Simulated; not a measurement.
# AlN: infrared and Raman lines

AlN in the hexagonal space group P6₃mc, with a = 3.081 Å and c = 4.930 Å. Zone-centre modes computed with LDA by linear response (a plane-wave cutoff of 980 eV and 9 × 9 × 4 k-points). Each line is drawn with a width of 6 cm⁻¹, chosen for the plot; the lines are those of transverse modes, and the longitudinal ones of polar modes lie higher.

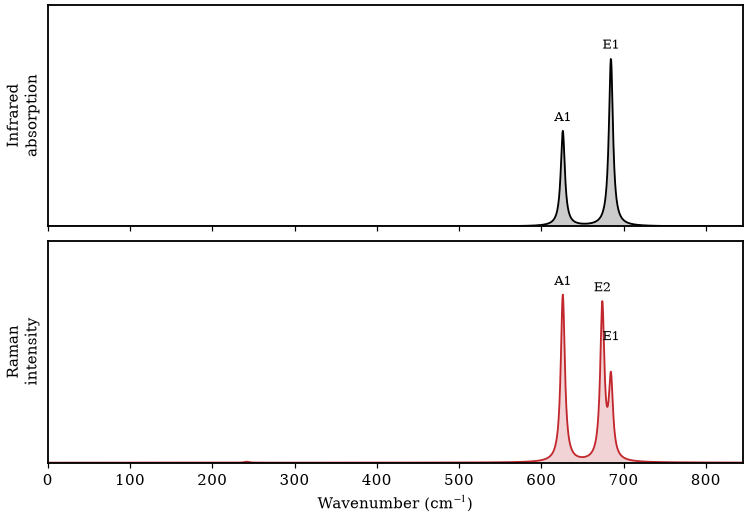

Of the 12 modes at the zone centre three are acoustic. The other 9 lie at six frequencies. The strongest infrared line is the E1 one at 684.7 cm⁻¹. In the Raman spectrum the A1 mode at 626.2 cm⁻¹ is the strongest. The crystal lacks a centre of inversion, which lets modes appear in both spectra: 626 and 685 cm⁻¹. The modes at 555 and 737 cm⁻¹ have next to no strength in either spectrum.

| frequency (cm⁻¹) | modes | infrared (strongest = 100) | Raman (strongest = 100) |
| --- | --- | --- | --- |
| 241.6 | 2 | 0 | 0.6 |
| 555.4 | 1 | 0 | 0 |
| 626.2 | 1 | 57 | 100 |
| 674.2 | 2 | 0 | 93 |
| 684.7 | 2 | 100 | 47 |
| 737.3 | 1 | 0 | 0 |

The run (DFPT phonons and Raman tensors, LDA, AlN, 4 atoms, k-mesh 9×9×4, cutoff 979.6 eV) took 83 s on 8 threads of Arm Neoverse V2, shared host.
